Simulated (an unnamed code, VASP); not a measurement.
# AgBr (Bromargyrite): VASP beside the unnamed code, part 2 of 2

One calculation is typed for both programs; each brings its own data sets and cutoff. How far apart do they land?

VASP 6.6.1 and the unnamed code.

So far: Starting point; VASP: band structure, HSE06.

## (3) the unnamed code: band structure, HSE06

Level of this step: the unnamed code beside VASP: Kohn-Sham DFT, plane waves, HSE06 (unnamed code).

The unnamed code runs on its default PAW (the set named soft_2) files.

The same cell, functional, mesh and smearing now go to the unnamed code, which takes its cutoff from its data sets.

Input file input.yaml:

```yaml
crystal:
  lattice:
    - [0.0, 2.88725, 2.88725]
    - [2.88725, 0.0, 2.88725]
    - [2.88725, 2.88725, 0.0]
  atoms:
    - { symbol: Ag, position: [0.0, 0.0, 0.0] }
    - { symbol: Br, position: [0.5, 0.5, 0.5] }
hamiltonian:
  xc: { exchange: pbe, correlation: pbe, exx: { coeff: 0.25, omega: 0.2 } }
  pseudopotentials: { kind: paw }
kpoints:
  mp_grid: { grid: [4, 4, 4] }
  band_path:
    path:
      - [0.0, 0.0, 0.0]
      - [0.5, 0.0, 0.5]
      - [0.5, 0.22222, 0.72222]
      - [0.40278, 0.34722, 0.75]
      - [0.125, 0.125, 0.25]
      - [0.27778, 0.27778, 0.27778]
      - [0.5, 0.5, 0.5]
      - [0.55556, 0.38889, 0.55556]
      - [0.58333, 0.25, 0.66667]
      - [0.5, 0.30556, 0.69444]
      - [0.48611, 0.48611, 0.52778]
      - [0.625, 0.25, 0.625]
      - [0.5, 0.0, 0.5]
    npoints: 1
scf:
  occupations: { method: gaussian, width: 0.03 }
  n_extra_bands: 7
output:
  forces: true
  stress: true
  eigenvalues: true
  write_density: true
  write_potential: true
  elf: true
  volumetric_format: npy
```

The run is started by

```
$ dft run input.yaml --threads 4 --pin off --max-ram 9216MiB --backend cpu --events-out ev --progress --plain --runs-dir out
```

Numbers of over 12 decimals in the logs are rounded to 6 here.

The log of the run:

```text
Warning: output.stress: scf.convergence.dr2_threshold = 1e-7 eV (the SCF's general default) is looser than the 2e-10 eV advised for a printed stress (1e-10 eV for each atom of the cell: 2). What an SCF threshold leaves in a stress goes as its square root, and in the free energy as the threshold itself, and one threshold admits the most on a small cell: [figures from the program's tests cut] Set scf.convergence.dr2_threshold to 2e-10 eV or tighter. The threshold is an SCF's pass mark: one that does not reach it within its budget of iterations ends unconverged, or closes short of it on a stop that the run arms, and scf.convergence.dr2_threshold's page says what that costs each kind of run
Warning: output.stress: scf.exx.energy_threshold = 1e-6 eV is looser than the 2e-8 eV advised for a stress under a hybrid functional (1e-8 eV for each atom of the cell: 2). Every SCF of the exchange loop can meet its threshold on dr2 while the loop round them stops early: no threshold on dr2 bounds what that leaves in the stress. Set scf.exx.energy_threshold to 2e-8 eV or tighter. The threshold is the loop's pass mark: a loop that does not reach it within its budget of cycles ends unconverged, and scf.exx.energy_threshold's page has the law
scf.n_extra_bands = 7 over 13 filled bands (N_el = 26.0): the run solves 20 bands
Engine: dft, aarch64-unknown-linux-gnu
Pseudopotentials: kind: paw
Pseudopotential: Ag, paw, valence charge 19, recommended cutoff 420 eV (normal), Ag.paw
Pseudopotential: Br, paw, valence charge 7, recommended cutoff 420 eV (normal), Br.paw
Functional definition: unnamed
  parameter a_1 = 0.25
  parameter omega_1 = 0.2/angstrom
  exchange = pbe_x + (-a_1)*pbe_x_sr(omega_1) + a_1*exact_x_sr(omega_1)
  correlation = pbe_c
Crystal: 2 atoms, lattice volume = 48.137 Å³
Basis set: ecut = 420 eV, 941 PW (Γ), exchange–correlation on 60×60×60 points (8 copies of the dense FFT grid, shifted against one another)
Bands: 20, of which v1, the nominal top of the filled ones, is band 13 counted from 1 (12 counted from 0)
Symmetry: 48 space group operations
Space group: Fm-3m (ITA 225), of the structure as read, at distance tolerance 3.6e-5 Å
k-points: 8 of 64
Non-local potential: Ag, projectors of the file, l = 0: 3, l = 1: 2, l = 2: 2, l = 3: 1
Non-local potential: Br, projectors of the file, l = 0: 2, l = 1: 2, l = 2: 2
PAW form: soft (Blöchl's): semilocal exchange-correlation on the pseudo side does not see the compensation charge
PAW frozen core: Ag, regenerated for the run's functional, and the local potential with it (the file was generated under x = pbe(κ = 0.804, μ = 0.219515), c = pbe(β = 0.066725))
PAW frozen core: Br, regenerated for the run's functional, and the local potential with it (the file was generated under x = pbe(κ = 0.804, μ = 0.219515), c = pbe(β = 0.066725))
PAW one-centre angular grid: Ag, 590 points (default); XC on 96 Gauss nodes
PAW one-centre angular grid: Br, 110 points (default); XC on 64 Gauss nodes
Initial density: superposition of atomic densities (neutral atoms: chi_scale 0, normalization atom), corrected by the library's trained network
Initial wavefunctions: pseudopotential atomic-orbital guess
Functional: x = pbe(κ = 0.804, μ = 0.219515), c = pbe(β = 0.066725), warm-up for x = pbe(κ = 0.804, μ = 0.219515) + 0.25 (exact − pbe) at short range (hse, ω = 0.2 Å⁻¹), c = pbe(β = 0.066725)
SCF iter   1: F=—  HF=-10374.332579 eV  |F-HF|=—  |Δ(HF+E_count)|=         —  Δρ=1.41e-3  dr2=7.44e-4  ethr=1.77e-3  ⟨swp⟩=10.0  Hψ=760  notcnv=0
preconditioner: auto → none  [insulator: Δε(μ)=0.655 eV  Ē_g=13.211 eV  σ=0.030 eV  W_gap=1.00  n_scr=14 (ndim 8)  ℏωp=22.7 eV  f_vac=0.025  D(μ)=0.00/eV (n_scr^D=0)]
iter 2 solved again at ethr=2.21e-7 eV; its pass at ethr=2.86e-6 eV (dr2=5.75e-5 eV) is discarded
SCF iter   2: F=—  HF=-10374.332686 eV  |F-HF|=—  |Δ(HF+E_count)|=   1.07e-4  Δρ=3.98e-4  dr2=5.75e-5  ethr=2.21e-7  ⟨swp⟩=2.2  Hψ=702  notcnv=0  defer=1
SCF iter   3: F=-10374.332696 eV  HF=-10374.332693 eV  |F-HF|=3.71e-6  |Δ(HF+E_count)|=   6.21e-6  Δρ=1.90e-4  dr2=1.08e-5  ethr=2.21e-7  ⟨swp⟩=3.0  Hψ=313  notcnv=0
SCF 1 stopped early in 3 iterations: F = -10374.332696 eV  dr2 = 1.08e-5
  greatest PAW one-centre occupation: 1.000 electrons in one spin orbital (limit 2), on the Ag atom at site 0 (counted from 0), in its partial waves of l = 0
Initial density: handed on by an earlier stage of this run
Initial wavefunctions: those handed on with the density
Functional: x = pbe(κ = 0.804, μ = 0.219515) + 0.25 (exact − pbe) at short range (hse, ω = 0.2 Å⁻¹), c = pbe(β = 0.066725)
Exchange kernel: α = 0.2500, screened, ω = 0.2000 Å⁻¹, Wigner–Seitz truncation, v(0) = 1106.4153 eV·Å³, q-mesh 4×4×4, nearest image of the exchange supercell L = 16.33 Å, pair-density grid 18×18×18, without the augmentation charges, whose exchange is taken in its separable form by FFT convolution over the k-point mesh (sized by the pseudopotential files, 24×24×24 at the most), smooth part of the exact exchange by density-matrix convolution
Frozen-core exchange: fock
SCF iter   1: F=—  HF=-10379.730453 eV  |F-HF|=—  |Δ(HF+E_count)|=         —  Δρ=9.19e-3  dr2=4.10e-2  ethr=4.16e-7  ⟨swp⟩=6.0  Hψ=751  notcnv=0
preconditioner: auto → none  [insulator: Δε(μ)=2.050 eV  Ē_g=15.271 eV  σ=0.030 eV  W_gap=1.00  n_scr=14 (ndim 8)  ℏωp=22.7 eV  f_vac=0.025  D(μ)=0.00/eV (n_scr^D=0)]
SCF iter   2: F=—  HF=-10379.719962 eV  |F-HF|=—  |Δ(HF+E_count)|=   1.05e-2  Δρ=3.75e-3  dr2=4.87e-3  ethr=4.16e-7  ⟨swp⟩=5.0  Hψ=530  notcnv=0
SCF iter   3: F=—  HF=-10379.727240 eV  |F-HF|=—  |Δ(HF+E_count)|=   7.28e-3  Δρ=2.10e-3  dr2=1.67e-3  ethr=4.16e-7  ⟨swp⟩=4.4  Hψ=469  notcnv=0
SCF iter   4: F=—  HF=-10379.726876 eV  |F-HF|=—  |Δ(HF+E_count)|=   3.64e-4  Δρ=7.96e-4  dr2=1.93e-4  ethr=4.16e-7  ⟨swp⟩=3.0  Hψ=344  notcnv=0
SCF iter   5: F=—  HF=-10379.727089 eV  |F-HF|=—  |Δ(HF+E_count)|=   2.13e-4  Δρ=3.56e-4  dr2=5.56e-5  ethr=4.16e-7  ⟨swp⟩=3.1  Hψ=319  notcnv=0
SCF iter   6: F=-10379.727073 eV  HF=-10379.727073 eV  |F-HF|=1.38e-7  |Δ(HF+E_count)|=   1.55e-5  Δρ=2.56e-5  dr2=2.40e-6  ethr=2.05e-7  ⟨swp⟩=3.0  Hψ=314  notcnv=0
SCF 2 stopped early in 6 iterations: F = -10379.727073 eV  dr2 = 2.40e-6
  greatest PAW one-centre occupation: 1.001 electrons in one spin orbital (limit 2), on the Ag atom at site 0 (counted from 0), in its partial waves of l = 1
hybrid outer 1: dexx = +9.598e-3 eV, tail = 2.03e-5 eV
Exchange kernel: α = 0.2500, screened, ω = 0.2000 Å⁻¹, Wigner–Seitz truncation, v(0) = 1106.4153 eV·Å³, q-mesh 4×4×4, nearest image of the exchange supercell L = 16.33 Å, pair-density grid 18×18×18, without the augmentation charges, whose exchange is taken in its separable form by FFT convolution over the k-point mesh (sized by the pseudopotential files, 24×24×24 at the most), smooth part of the exact exchange by density-matrix convolution
Frozen-core exchange: fock
SCF iter   1: F=—  HF=-10379.727365 eV  |F-HF|=—  |Δ(HF+E_count)|=         —  Δρ=5.22e-5  dr2=3.26e-7  ethr=3.90e-7  ⟨swp⟩=4.6  Hψ=454  notcnv=0
preconditioner: auto → none  [insulator: Δε(μ)=2.057 eV  Ē_g=15.179 eV  σ=0.030 eV  W_gap=1.00  n_scr=14 (ndim 8)  ℏωp=22.7 eV  f_vac=0.028  D(μ)=0.00/eV (n_scr^D=0)]
SCF iter   2: F=—  HF=-10379.727365 eV  |F-HF|=—  |Δ(HF+E_count)|=   1.22e-8  Δρ=1.65e-5  dr2=4.76e-8  ethr=1.22e-9  ⟨swp⟩=3.2  Hψ=328  notcnv=0
SCF iter   3: F=-10379.727365 eV  HF=-10379.727365 eV  |F-HF|=2.55e-11  |Δ(HF+E_count)|=   1.57e-8  Δρ=2.92e-6  dr2=1.01e-8  ethr=1.48e-10  ⟨swp⟩=3.1  Hψ=292  notcnv=0  defer=1
SCF 3 converged in 3 iterations: F = -10379.727365 eV  dr2 = 1.01e-8
  Residual-converged pass: ⟨swp⟩=3.0  Hψ=335  notcnv=0  max |occ|·‖R‖ = 2.3e-6 eV (tolerance 2.4e-6 eV)  dr2=1.02e-8  dr2_onsite=2.76e-10  max |Δocc| = 0.0e0
hybrid outer 2: dexx = +2.610e-7 eV, tail = 3.51e-8 eV, Δε = 1.44e-3 eV (about 5.81e-5 eV left of the loop's levels)
NSCF: frozen V_eff on 13 k-points
hybrid SCF converged: 2 outer / 9 inner (+3 warm-up), last move |dexx| = 2.61e-7 eV, tail = 3.51e-8 eV
Stability not checked: this state was not tested for a lower state beside it, because the functional holds exact exchange (a hybrid, or Hartree-Fock), whose exchange loop this test does not read (fock_operator; see scf.lower_state_search)
Free energy (F): -10379.727365 eV
Frozen-core exchange: fock
Harris-Foulkes:  -10379.727365 eV  (|F-HF|=2.55e-11)
Internal energy: -10379.727365 eV  (E = F + TS)
E sigma→0 (E₀):  -10379.727365 eV
Fermi energy:    8.021725 eV
--- Per-component energies (eV) ---
  E_band       = -424.966162
  E_kinetic    = 662.721638
  E_local      = -3358.151982  (includes V_loc(G=0)·N_el)
  E_nonlocal   = 155.233337
  E_hartree    = 1472.591994
  E_xc         = -353.841120
  E_vxc        = -266.653063  (∫ρ·V_xc dr)
  E_exx        = -93.958128  (= α·E_x^exact, valence–valence)
  E_paw        = -6158.179919  (= ΣΔE_a)
  E_vpaw       = -375.386820  (= ΣTr[D̂ρ^β])
  E_aug_tail   = 0.000312  (compensation charges beyond the density's cutoff)
  E_ewald      = -2705.201259
  E_core_change = -0.942241  (= ΣΔE_core)
  E_smearing   = -0.000000  (= −TS)
  E_closure    = 0.000001  (closes the sum)
  Σ components = -10379.727365   (vs F -10379.727365, Δ=-1.82e-12)
--- Forces (eV/Å), atoms counted from 1 ---
  atom   1  Ag    -0.00000000     0.00000000     0.00000000
  atom   2  Br     0.00000000    -0.00000000     0.00000000
  max |Σ_I F_I| component: 1.08e-30 eV/Å
--- Stress (GPa, compression-positive) ---
        1.382796       0.000000       0.000000
        0.000000       1.382796       0.000000
        0.000000       0.000000       1.382796
  P = ⅓ Tr σ = 1.3828 GPa (13.828 kbar)
--- Band table (eV; the first three rows and the last of 8) ---
  k-point 0: bands = [... 9 lower, 3.7171, 5.2297, 5.2297, 5.2297, 9.0500, 18.3368, 18.3368, 18.3368, ... 3 higher]
  k-point 1: bands = [... 9 lower, 3.8557, 4.4412, 6.2447, 6.2447, 11.2299, 15.6268, 16.7338, 16.7338, ... 3 higher]
  k-point 2: bands = [... 9 lower, 4.0038, 4.4942, 6.9926, 6.9926, 12.0372, 15.2386, 15.2386, 15.3139, ... 3 higher]
  k-point 7: bands = [... 9 lower, 4.1053, 4.4018, 4.4018, 5.4156, 12.2423, 15.6669, 16.0535, 16.0535, ... 3 higher]
```

Elapsed: 16 s, on 4 threads of Arm Neoverse V2, shared host; peak memory 0.61 GiB.

## (4) Comparison

Known differences besides the PAW data sets themselves: exact exchange at q = 0 is treated differently, which shows on coarse meshes; VASP keeps PBE cores, the unnamed code makes them for the functional; the data sets hold 26 valence electrons in the unnamed code (default PAW (the set named soft_2) files) and 18 in VASP; the cutoff is 420 eV in the unnamed code and 350 eV in VASP; VASP takes a coarser grid for exact exchange (PRECFOCK = Fast). Total energies have different zeros and are not compared.

Compared:

```tsv
quantity	unnamed code	VASP	difference
gap over the path points (eV)	2.057	2.030	+0.028
```

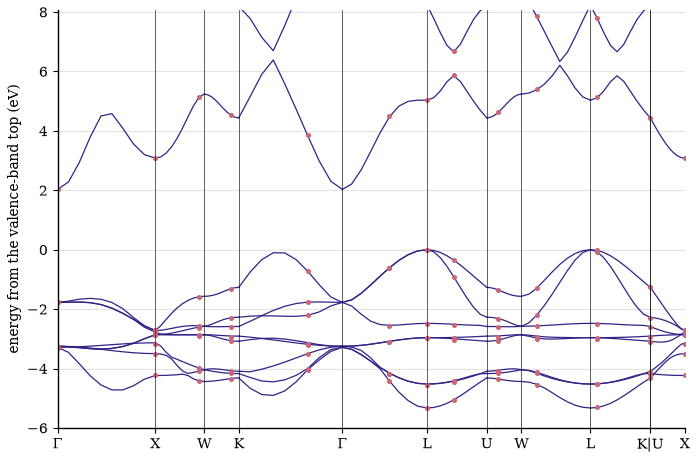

Bands from VASP (lines) and levels from the unnamed code (dots). Dots without a line are higher empty bands that the VASP plot leaves out.

Levels at points of the path, from each program's valence-band top (eV; 4 filled, then empty):

```tsv
k (reciprocal lattice)	unnamed code	VASP
0.000 0.000 0.000	-3.28 -1.76 -1.76 -1.76 2.06 11.34 11.34	-3.25 -1.77 -1.77 -1.77 2.03 11.33 11.33
0.500 0.000 0.500	-2.89 -2.80 -2.71 -2.71 3.09 8.30 10.58	-2.86 -2.77 -2.72 -2.72 3.08 8.30 10.58
0.500 0.222 0.722	-2.89 -2.62 -2.57 -1.59 5.13 8.82 8.88	-2.86 -2.61 -2.56 -1.58 5.12 8.81 8.87
0.403 0.347 0.750	-2.93 -2.60 -2.30 -1.31 4.54 8.22 9.65	-2.90 -2.59 -2.29 -1.31 4.52 8.21 9.64
0.125 0.125 0.250	-3.16 -2.21 -1.76 -0.73 3.85 9.40 9.51	-3.13 -2.21 -1.77 -0.73 3.83 9.40 9.50
0.278 0.278 0.278	-3.11 -2.56 -0.61 -0.61 4.49 8.44 9.45	-3.08 -2.55 -0.61 -0.61 4.47 8.44 9.44
0.500 0.500 0.500	-2.99 -2.50 0.00 0.00 5.04 8.25 8.25	-2.96 -2.48 0.00 0.00 5.03 8.24 8.24
0.556 0.389 0.556	-2.98 -2.53 -0.91 -0.35 5.86 6.67 8.96	-2.95 -2.51 -0.91 -0.35 5.85 6.66 8.95
0.583 0.250 0.667	-2.93 -2.61 -2.33 -1.36 4.64 8.25 9.60	-2.90 -2.59 -2.32 -1.36 4.63 8.24 9.59
0.500 0.306 0.694	-2.94 -2.58 -2.21 -1.30 5.40 7.86 9.15	-2.91 -2.56 -2.20 -1.29 5.38 7.84 9.15
```

Among the levels compared (up to four filled and three empty ones at each point), filled levels agree within 27 meV and empty ones within 28 meV.

## (5) Outcome

| Item | Value |
| --- | --- |
| difference in gap over the path points (band structure, HSE06) | 0.028 eV |

The difference in gap over the path points is 0.028 eV (band structure, HSE06), within the 0.08 eV picked in this series as the mark of a large difference. Differences of this kind measure data sets and numerical settings, not the functional's error against experiment.

[Lines on the potential files, build, host, timing and source positions are cut from VASP's logs without a mark.]

[Logs are printed without paths, hosts, clocks, repeated set-up lines and the standing remarks that a program may print on its own settings, such as how far it seeks lower states.]

[Hosts, paths, dates, database ids (printed as entryN), source tags and the programs' standing remarks are cut or masked in the printed files.]
